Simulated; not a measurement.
**AlSi (doublet): inputs that go wrong at distance Si1–Al2 = 7.984 Å**

2 inputs are run for AlSi (doublet) as typed; the log has to tell whether the result can be used and what must change.

Computed with an electronic-structure code, Gaussian basis. Level: the settings change from run to run.

30 further runs of the same task are left out: 6 for a known fault of the program, 17 that didn't finish, 7 set aside as unsound or not needed.

### Step 1. The geometry

The geometry derives from a PBE0/def2-TZVP stationary point (not a proven minimum). One bond is set to the value named and the two fragments are kept rigid.

2 atoms, charge 0, spin multiplicity 2.

Atoms are counted from 1 here; the program's logs count them from 0.

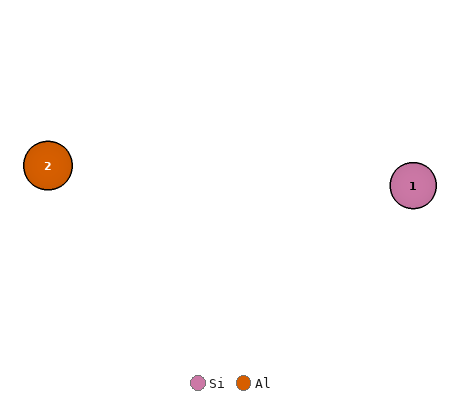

The structure; silicon pink, aluminium orange; atoms are numbered from 1 in the order of the file.

### Step 2. Try 1

The input, in.yaml:

```yaml
crystal:
  periodic: [false, false, false]
  atoms:
    - {symbol: Si, position_ang: [0.000000, 0.000000, 0.000000]}
    - {symbol: Al, position_ang: [0.000000, 0.000000, 7.984000]}
basis:
  gaussian: {orbitals: def2-mTZVP}
magnetization: {spin_polarized: false, initial_magnetization: 1}
correlation: {method: fic_nevpt4_sd, electrons: outside_noble_gas, active_space: {window: {electrons: 1, orbitals: 2}, states: [{multiplicity: 2, weights: [1, 1, 1, 0.5]}]}}
```

The run is started by

```console
$ dft run in.yaml --threads 1 --pin off --events-out ev --progress --plain --max-ram 2393MiB
```

Output:

```text
Functional definition: HF
  name "HF"
  cite "Fock, Z. Phys. 61, 126 (1930) doi:10.1007/BF01340294"
  parent pbe
  exchange = exact_x
  correlation = 0
567 factors; integrals over basis functions are off by at most 3.4e-8 eV
mean field evaluation 1: about -14436.3266 eV, gradient 8.1e0 eV
mean field evaluation 2: about -14436.3267 eV, gradient 8.1e0 eV
mean field evaluation 4: about -14439.7265 eV, gradient 4.8e0 eV
mean field evaluation 8: about -14439.9336 eV, gradient 7.3e-1 eV
mean field evaluation 16: about -14439.9406 eV, gradient 1.5e-5 eV
mean field evaluation 32: about -14439.9458 eV, gradient 2.8e-2 eV
mean field evaluation 64: about -14439.9406 eV, gradient 1.2e-3 eV
mean field evaluation 96: about -14439.9397 eV, gradient 1.8e-1 eV
mean field evaluation 128: about -14439.0878 eV, gradient 9.5e0 eV
mean field evaluation 160: about -14439.9462 eV, gradient 3.5e-3 eV
mean field evaluation 192: about -14439.9443 eV, gradient 5.4e-1 eV
mean field evaluation 224: about -14439.9384 eV, gradient 3.0e-6 eV
mean field evaluation 256: about -14439.9321 eV, gradient 2.5e-1 eV
mean field evaluation 288: about -14436.5426 eV, gradient 6.3e0 eV
mean field -14439.94623588 eV, -530.6582364214 hartree, gradient 2.0e-6 eV, S^2 0.750000; 20 other end points of the search recorded, 0 dependent functions left out
reference -14439.94623588 eV, -530.6582364214 hartree; 14, 13 occupied and 30, 31 virtual orbitals, 567 factors
Error: 4 states are sought, and the space of determinants holds 2 states of this symmetry and spin
```

Run time: 3.9 s. Hardware: 1 thread of Arm Neoverse N1, shared host.

What is wrong: The run stopped with an error. It says: «4 states are sought, and the space of determinants holds 2 states of this symmetry and spin». Cure: ask for fewer states or enlarge the space.

### Step 3. Try 2

The input, in.yaml:

```yaml
crystal:
  periodic: [false, false, false]
  atoms:
    - {symbol: Si, position_ang: [0.000000, 0.000000, 0.000000]}
    - {symbol: Al, position_ang: [0.000000, 0.000000, 7.984000]}
basis:
  gaussian: {orbitals: "6-31++G**"}
magnetization: {spin_polarized: false, initial_magnetization: 1}
correlation: {method: fic_mrcisd_q, electrons: valence, active_space: {window: {electrons: 3, orbitals: 3}, states: [{multiplicity: 2, irrep: E1u, weights: [1]}]}}
accuracy: high
scf: {lower_state_search: off}
```

The command is unchanged.

Output:

```text
Functional definition: HF
  name "HF"
  cite "Fock, Z. Phys. 61, 126 (1930) doi:10.1007/BF01340294"
  parent pbe
  exchange = exact_x
  correlation = 0
these checks for a lower state are left out or cut short: stability, starts, cluster_reference, orbital_swaps, neighbouring_geometries, increment
652 factors; integrals over basis functions are off by at most 3.5e-9 eV
mean field evaluation 1: about -14435.8321 eV, gradient 7.6e0 eV
mean field evaluation 2: about -14435.8324 eV, gradient 7.6e0 eV
mean field evaluation 4: about -14438.7475 eV, gradient 5.1e0 eV
mean field evaluation 8: about -14439.0830 eV, gradient 9.6e-1 eV
mean field evaluation 16: about -14439.0873 eV, gradient 2.1e-5 eV
mean field -14439.08729965 eV, -530.6266710974 hartree, gradient 1.6e-8 eV, S^2 0.750000; 0 other end points of the search recorded, 0 dependent functions left out
reference -14439.08729965 eV, -530.6266710974 hartree; 14, 13 occupied and 32, 33 virtual orbitals, 652 factors
Error: the irrep E1u is not accepted for these orbitals, which take A1, B1, B2, A2, or 1 to 4
```

It took 0.69 s on 1 thread of Arm Neoverse N1, shared host.

What is wrong: The run stopped with an error. The symmetry label isn't in the molecule's group. Fix: name an irrep that the log lists.

### Step 4. Summary

```tsv
try	level	ended	cause	time
1	NEVPT4(SD)(1,2)/def2-mTZVP	stopped by an error	4 states are sought, and the space of determinants holds 2 states of this symmetry and spin	3.9 s
2	MRCISD+Q(3,3)/6-31++G**	stopped by an error	the symmetry label isn't in the molecule's group	0.69 s
```

2 stopped by an error.
